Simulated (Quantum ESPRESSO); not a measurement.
## C (Diamond): potentials for phonons

Wanted: the same phonon run on C (Diamond) at several levels.

Program: Quantum ESPRESSO 7.5. Level of theory: DFT LDA, scalar-relativistic, plane waves, PseudoDojo norm-conserving pseudopotentials. Results are calculated unless marked as measured.

**Measured values to reproduce.**

“Fermi level pinning by defects can explain the large reported carbon 1s binding energy variations in diamond” (2019, arxiv:1902.02958) quotes from earlier work for C, diamond (bulk crystal): lattice constant a (cubic lattice constant, experimental literature value) 3.5669 Å [literature value used as input for the calculation cells; temperature not stated].

For C, diamond (mosaic (100) single crystal grown by microwave plasma CVD with nitrogen addition, plasma-assisted polished area), “Damage-free highly efficient plasma-assisted polishing of a 20-mm square large mosaic single crystal diamond substrate” (2020, pmc:7655941) gives, by confocal micro-Raman, 532 nm excitation: Raman mode (first-order diamond Raman line (zone-centre optical phonon), average …) 1332.9 cm⁻¹ [average over several points on polished mosaic CVD crystal; slightly shifted and …].

Report form: the programs' logs are mostly left out.

### Step 1. The structure

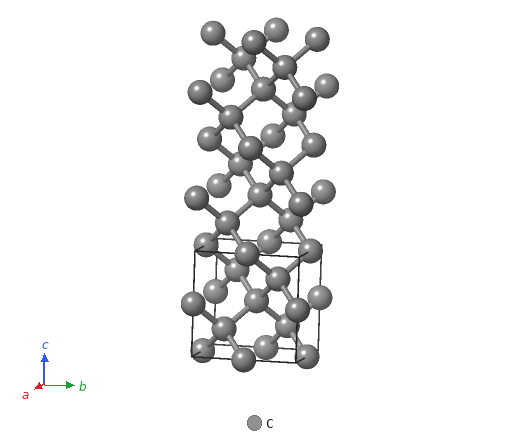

The starting structure, seen slightly off an axis (carbon grey). 1×1×3 cells are drawn. This picture shows the conventional cell, with its axes. Some periodic images of atoms are drawn too.

### Step 2. A probe with smearing

A cheap run with smearing and empty bands tells whether the crystal has a gap, which decides between fixed occupations and smearing later on.

File probe.in:

```
&control
   calculation = 'scf'
   prefix = 'x'
   outdir = './tmp'
   pseudo_dir = './pseudo'
   tprnfor = .true.
   tstress = .true.
   verbosity = 'high'
/
&system
   ibrav = 0
   nat = 2
   ntyp = 1
   ecutwfc = 82.0
   occupations = 'smearing'
   smearing = 'gaussian'
   degauss = 0.01
/
&electrons
   conv_thr = 1.0d-07
   mixing_beta = 0.7
   electron_maxstep = 100
/
ATOMIC_SPECIES
 C      12.0110  C.upf
CELL_PARAMETERS angstrom
     0.000000000    1.783370000    1.783370000
     1.783370000    0.000000000    1.783370000
     1.783370000    1.783370000    0.000000000
ATOMIC_POSITIONS crystal
 C      0.000000000   0.000000000   0.000000000
 C      0.250000000   0.250000000   0.250000000
K_POINTS automatic
 8 8 8 0 0 0
```

Run with:

```sh
> OMP_NUM_THREADS=1 mpirun -n 4 pw.x -nk 4 -in probe.in > probe.out
```

Run time: 1.4 s. Hardware: 4 MPI ranks of Intel Xeon 6975P-C (Granite Rapids), shared host; 4.8 s of CPU time.

Read from the output:

```
volume per atom   : 5.672 Å³
pressure          : -11.18 GPa
gap on the k-mesh : 4.141 eV
```

A gap of 4.1 eV opens on this mesh, so the crystal is taken as an insulator; the start stands at -11 GPa.

### Step 3. Relaxing the cell and atoms

The relaxation runs at a cutoff a fifth above that of the response, since stress converges more slowly with the basis than frequencies do. Forces and stress are brought to rest with tight thresholds.

File relax.in:

```
&control
   calculation = 'vc-relax'
   prefix = 'x'
   outdir = './tmp'
   pseudo_dir = './pseudo'
   tprnfor = .true.
   tstress = .true.
   forc_conv_thr = 2.0d-05
   etot_conv_thr = 1.0d-07
   nstep = 40
/
&system
   ibrav = 0
   nat = 2
   ntyp = 1
   ecutwfc = 98
   occupations = 'fixed'
   nbnd = 6
/
&electrons
   conv_thr = 1.0d-11
   mixing_beta = 0.7
   electron_maxstep = 100
/
&ions
/
&cell
   press_conv_thr = 0.2
/
ATOMIC_SPECIES
 C      12.0110  C.upf
CELL_PARAMETERS angstrom
     0.000000000    1.783370000    1.783370000
     1.783370000    0.000000000    1.783370000
     1.783370000    1.783370000    0.000000000
ATOMIC_POSITIONS crystal
 C      0.000000000   0.000000000   0.000000000
 C      0.250000000   0.250000000   0.250000000
K_POINTS automatic
 10 10 10 0 0 0
```

Run with:

```sh
> OMP_NUM_THREADS=1 mpirun -n 4 pw.x -nk 4 -in relax.in > relax.out
```

Elapsed: 4.5 s, on 4 MPI ranks.

Step by step:

```csv
step,energy less that of the first step (eV),largest force (eV/Å),pressure (GPa),volume (Å³)
1,0.0000,0.0000,-10.98,11.34
2,0.0069,0.0000,15.68,10.72
3,-0.0097,0.0000,-0.20,11.07
4,-0.0097,0.0000,0.01,11.07
5,-0.0097,0.0000,-0.01,11.07
6,-0.0097,0.0000,-0.01,11.07
```

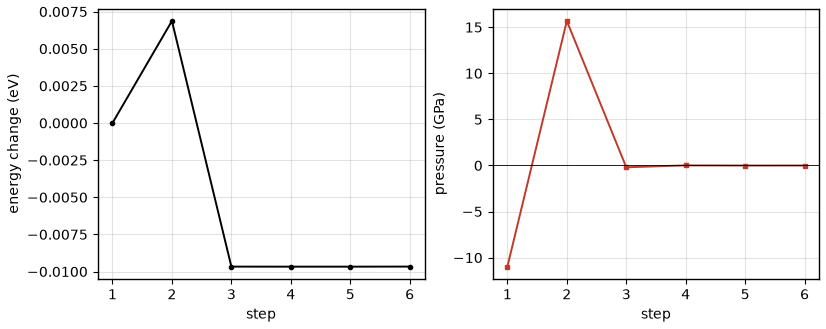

Energy and pressure along the relaxation.

```csv
"conventional cell, symmetrised",before,after,change
a (Å),3.567,3.538,-0.8 %
b (Å),3.567,3.538,-0.8 %
c (Å),3.567,3.538,-0.8 %
volume (Å³/atom),5.67,5.53,-2.4 %
```

Final coordinates:

```cif
data_structure
_symmetry_space_group_name_H-M 'P 1'
_symmetry_Int_Tables_number 1
_cell_length_a 2.5014
_cell_length_b 2.5014
_cell_length_c 2.5014
_cell_angle_alpha 60.000
_cell_angle_beta 60.000
_cell_angle_gamma 60.000
_cell_volume 11.07
loop_
_atom_site_label
_atom_site_type_symbol
_atom_site_fract_x
_atom_site_fract_y
_atom_site_fract_z
_atom_site_occupancy
C1 C 0.00000 0.00000 0.00000 1
C2 C 0.25000 0.25000 0.25000 1
```

The last row of the table of steps is pw.x's closing run on a basis chosen anew for the final cell, so its energy can jump.

Read from the output:

* volume per atom: 5.534 Å³
* pressure: -0.007000 GPa
* gap on the k-mesh: 4.239 eV

The volume changes by -2.4 % from the cell with which this run began.

### Step 4. Ground state

Perturbation theory inherits every error of the wavefunctions, so the threshold is set near the limit of the arithmetic. With a gap, occupations are fixed, which also allows the response to an electric field.

File scf.in:

```
&control
   calculation = 'scf'
   prefix = 'x'
   outdir = './tmp'
   pseudo_dir = './pseudo'
   tprnfor = .true.
   tstress = .true.
/
&system
   ibrav = 0
   nat = 2
   ntyp = 1
   ecutwfc = 82.0
   occupations = 'fixed'
   nbnd = 6
/
&electrons
   conv_thr = 1.0d-12
   mixing_beta = 0.7
   electron_maxstep = 100
/
ATOMIC_SPECIES
 C      12.0110  C.upf
CELL_PARAMETERS angstrom
     0.000000000    1.768755642    1.768755642
     1.768755642    0.000000000    1.768755642
     1.768755642    1.768755642    0.000000000
ATOMIC_POSITIONS crystal
 C      0.000000000   0.000000000   0.000000000
 C      0.250000000   0.250000000   0.250000000
K_POINTS automatic
 10 10 10 0 0 0
```

Run with:

```sh
> OMP_NUM_THREADS=1 mpirun -n 4 pw.x -nk 4 -in scf.in > scf.out
```

Elapsed: 1.9 s, on 4 MPI ranks.

This step gave:

```
pressure : -0.2410 GPa
```

The cell stands at -0.24 GPa, close enough for stiff modes, while soft ones can move.

### Step 5. Zone-centre response

At q = 0 one unit cell holds all displacements; symmetry groups them into irreducible representations that are solved one by one. The response to a field gives ε∞ and the Born charges, which polar modes need.

File ph.in:

```
phonons
&inputph
   prefix = 'x'
   outdir = './tmp'
   fildyn = 'g.dyn'
   tr2_ph = 1.0d-18
   epsil = .true.
/
0.000000000000 0.000000000000 0.000000000000
```

Run with:

```sh
> OMP_NUM_THREADS=1 mpirun -n 4 ph.x -nk 4 -in ph.in > ph.out
```

The job ended after 11 s (4 MPI ranks).

This step gave:

```yaml
miss_of_the_charge_sum_rule: 0.00242 e
largest_acoustic_frequency_at_the_zone_centre_before_the_sum_rule: -1.06 cm⁻¹
highest_optical_zone_centre_mode_no_lo_to_term: 1322 cm⁻¹
lowest_optical_zone_centre_mode: 1322 cm⁻¹
mean_high_frequency_dielectric_constant: 5.715
```

Born charge (rows field, columns displacement), before the sum rule (e), principal values of the symmetric part by kind of site:

```csv
atom,atoms with these values,low,middle,high,mean
C1,2,-0.0012,-0.0012,-0.0012,-0.0012
```

In full for C1:

```
-0.0012  0.0000  0.0000
 0.0000 -0.0012  0.0000
 0.0000  0.0000 -0.0012
```

High-frequency dielectric tensor:

```
5.71 0.00 0.00
0.00 5.71 0.00
0.00 0.00 5.71
```

The acoustic modes at Γ come out as far as 1.1 cm⁻¹ from zero, where they should vanish, a small numerical error; the Born charges miss their sum rule by 0.0024 e, which is good.

### Step 6. Zone-centre analysis

A rigid shift of the crystal must cost nothing, but grids and finite bases break this; the acoustic sum rule is imposed before the matrix is diagonalised again.

File dynmat.in:

```
&input
   fildyn = 'g.dyn'
   asr = 'simple'
   fileig = 'dynmat.eig'
   lperm = .true.
/
```

Run with:

```sh
> dynmat.x -in dynmat.in > dynmat.out
```

Run time: 0.65 s. Hardware: 1 thread.

Unit eigenvectors of the mass-weighted matrix after the sum rule; no LO-TO term. Modes at Γ:

```csv
mode,frequency (cm⁻¹),symmetry
1,0.0,acoustic
2,0.0,acoustic
3,0.0,acoustic
4,1322.0,T2g
5,1322.0,T2g
6,1322.0,T2g
```

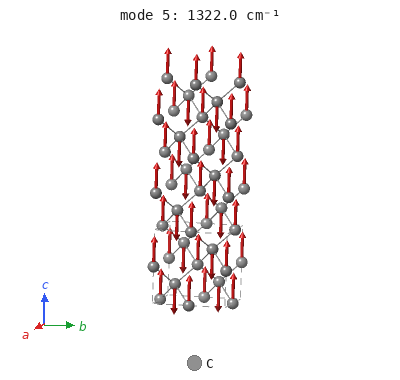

Displacement patterns of mode 5 at Γ; arrows are exaggerated. 1×1×3 conventional cells are drawn. Some periodic images of atoms are drawn too.

The rule moves no optical mode by more than 0.1 cm⁻¹.

### Step 7. Relaxation, LDA, GBRV ultrasoft

Each level has its own equilibrium cell, and frequencies belong to that cell.

The potential files change with the level, under the same file names as before.

This step: DFT LDA, scalar-relativistic, plane waves, GBRV ultrasoft pseudopotentials (Quantum ESPRESSO 7.5).

Edit relax.in of step 3 so:

```diff
@@ -15,3 +15,4 @@
    ntyp = 1
-   ecutwfc = 98
+   ecutwfc = 54
+   ecutrho = 324.0
    occupations = 'fixed'
@@ -32,5 +33,5 @@
 CELL_PARAMETERS angstrom
-     0.000000000    1.783370000    1.783370000
-     1.783370000    0.000000000    1.783370000
-     1.783370000    1.783370000    0.000000000
+     0.000000000    1.768755642    1.768755642
+     1.768755642    0.000000000    1.768755642
+     1.768755642    1.768755642    0.000000000
 ATOMIC_POSITIONS crystal
```

Run with:

```sh
> OMP_NUM_THREADS=1 mpirun -n 4 pw.x -nk 4 -in relax.in > relax.out
```

The job ended after 2.8 s (4 MPI ranks; 10 s of CPU time).

Step by step:

```csv
step,energy less that of the first step (eV),largest force (eV/Å),pressure (GPa),volume (Å³)
1,0.0000,0.0000,-1.81,11.07
2,0.0002,0.0000,2.49,10.97
3,-0.0002,0.0000,-0.01,11.02
4,-0.0002,0.0000,0.01,11.02
5,-0.0002,0.0000,0.01,11.02
```

```csv
"conventional cell, symmetrised",before,after,change
a (Å),3.538,3.533,-0.1 %
b (Å),3.538,3.533,-0.1 %
c (Å),3.538,3.533,-0.1 %
volume (Å³/atom),5.53,5.51,-0.4 %
```

The relaxed structure:

```
C
1.0
     0.00000    1.76643    1.76643
     1.76643    0.00000    1.76643
     1.76643    1.76643    0.00000
C
2
Cartesian
  0.0000 0.0000 0.0000
  0.8832 0.8832 0.8832
```

This step gave:

```
volume per atom   : 5.512 Å³
pressure          : 0.006000 GPa
gap on the k-mesh : 4.214 eV
```

The volume changes by -0.4 % from the cell with which this run began.

### Step 8. Ground state, LDA, GBRV ultrasoft

Edit scf.in of step 4 so:

```diff
@@ -12,3 +12,4 @@
    ntyp = 1
-   ecutwfc = 82.0
+   ecutwfc = 45.0
+   ecutrho = 270.0
    occupations = 'fixed'
@@ -24,5 +25,5 @@
 CELL_PARAMETERS angstrom
-     0.000000000    1.768755642    1.768755642
-     1.768755642    0.000000000    1.768755642
-     1.768755642    1.768755642    0.000000000
+     0.000000000    1.766426854    1.766426854
+     1.766426854    0.000000000    1.766426854
+     1.766426854    1.766426854    0.000000000
 ATOMIC_POSITIONS crystal
```

Run with:

```sh
> OMP_NUM_THREADS=1 mpirun -n 4 pw.x -nk 4 -in scf.in > scf.out
```

The job ended after 1.7 s (4 MPI ranks).

Numbers from this step:

```yaml
pressure: -0.3420 GPa
gap_on_the_k_mesh: 4.213 eV
```

### Step 9. Zone-centre response, LDA, GBRV ultrasoft

It starts from a fresh copy of the ground state of step 8.

ph.in is that of step 5.

Run with:

```sh
> OMP_NUM_THREADS=1 mpirun -n 4 ph.x -nk 4 -in ph.in > ph.out
```

Wall time 6.8 s (4 MPI ranks).

Numbers from this step:

| Property | Result |
| --- | --- |
| miss of the charge sum rule | 0.00422 e |
| largest acoustic frequency at the zone centre before the sum rule | -7.82 cm⁻¹ |
| highest optical zone-centre mode (no LO-TO term) | 1323 cm⁻¹ |
| lowest optical zone-centre mode | 1323 cm⁻¹ |
| mean high-frequency dielectric constant | 5.769 |

Born charge (rows field, columns displacement), before the sum rule (e), principal values of the symmetric part by kind of site:

```csv
atom,atoms with these values,low,middle,high,mean
C1,2,-0.0021,-0.0021,-0.0021,-0.0021
```

In full for C1:

```
-0.0021  0.0000  0.0000
 0.0000 -0.0021  0.0000
 0.0000  0.0000 -0.0021
```

The acoustic modes at Γ come out as far as 7.8 cm⁻¹ from zero, where they should vanish, a small numerical error; the Born charges miss their sum rule by 0.0042 e, which is good.

### Step 10. Modes with the sum rule, LDA, GBRV ultrasoft

dynmat.in is that of step 6.

Run with:

```sh
> dynmat.x -in dynmat.in > dynmat.out
```

The job ended after 0.65 s (1 thread).

Unit eigenvectors of the mass-weighted matrix after the sum rule; no LO-TO term. Modes at Γ:

```csv
mode,frequency (cm⁻¹),symmetry
1,0.0,acoustic
2,0.0,acoustic
3,0.0,acoustic
4,1322.6,T2g
5,1322.6,T2g
6,1322.6,T2g
```

With LDA and GBRV ultrasoft the highest optical mode lies at 1323 cm⁻¹, +0.0 % from the first level, in a cell 0.4 % smaller.

### Step 11. The ladder

Simple sum rule. Levels:

```csv
functional,potentials,ecutwfc (Ry),k mesh,volume (Å³/atom),pressure (GPa),gap (eV),optical mode 1 (cm⁻¹),optical mode 2 (cm⁻¹),optical mode 3 (cm⁻¹),mean ε∞,CPU time (s)
LDA,PseudoDojo norm-conserving,82,10x10x10,5.534,-0.24,4.239,1322,1322,1322,5.715,50.5
LDA,GBRV ultrasoft,45,10x10x10,5.512,-0.34,4.213,1323,1323,1323,5.769,32
```

### Step 12. Summary of results

| Property | Result |
| --- | --- |
| space group after relaxation | Fd-3m |
| volume per atom | 5.53 Å³ |
| gap on the k-mesh | 4.24 eV |
| highest optical zone-centre mode (no LO-TO term) | 1322 cm⁻¹ |
| mean high-frequency dielectric constant | 5.71 |
| imaginary optical modes at the zone centre, first level (no q mesh in this session) | none |
| highest listed optical mode, LDA with PseudoDojo NC | 1322 cm⁻¹ |
| highest listed optical mode, LDA with GBRV ultrasoft | 1323 cm⁻¹ |

In words: Counted from their means, the levels span 0.4 % in volume and 0.0 % in the highest listed mode, with one functional throughout. Left out of this account: PBE with PseudoDojo NC, since it is gradient-corrected and no frozen-mode check or second program bears its response out. What is said of the levels holds for those shown. At the LDA level the optical modes of C (Diamond) at the zone centre lie at 1322 cm⁻¹. These are harmonic frequencies at zero temperature: anharmonic shifts and linewidths and thermal expansion are left out. The LDA runs differ in the fit of the correlation energy, Perdew-Zunger in some and Perdew-Wang in others.

Comparison with the measured values:

```
                                      quantity  measured  LDA PseudoDojo norm-conserving, Quantum ESPRESSO  LDA GBRV ultrasoft, Quantum ESPRESSO
                        lattice constant a (Å)    3.5669                                    3.538 (-0.8 %)                        3.533 (-1.0 %)
Raman mode, first-order diamond Raman … (cm⁻¹)    1332.9                                     1322 (-0.8 %)                         1323 (-0.8 %)
```

Measured values from arxiv:1902.02958 (2019) and pmc:7655941 (2020).

How well it matches: The lattice constant a is off by -0.8 % at LDA PseudoDojo norm-conserving, Quantum ESPRESSO: fair agreement. The Raman mode is off by -0.8 % at LDA PseudoDojo norm-conserving, Quantum ESPRESSO: good agreement. The grades are ours: good and fair within 0.7 and 1.5 % for the lattice constant a and 3 and 7 % for the Raman mode. 1 further measured lines are left out: they lack a usable label, or no computed mode of their label or degeneracy could be paired (by label, or within 15 % without labels). For lattice constants and Raman mode the calculation has a static lattice, without zero-point motion or thermal expansion.

[Host names and launcher messages were left out of these logs when they were recorded.]

[Logs are printed without paths, hosts, clocks, repeated set-up lines and the standing remarks that a program may print on its own settings, such as how far it seeks lower states.]

[Hosts, paths, dates, database ids (printed as entryN), source tags and the programs' standing remarks are cut or masked in the printed files.]
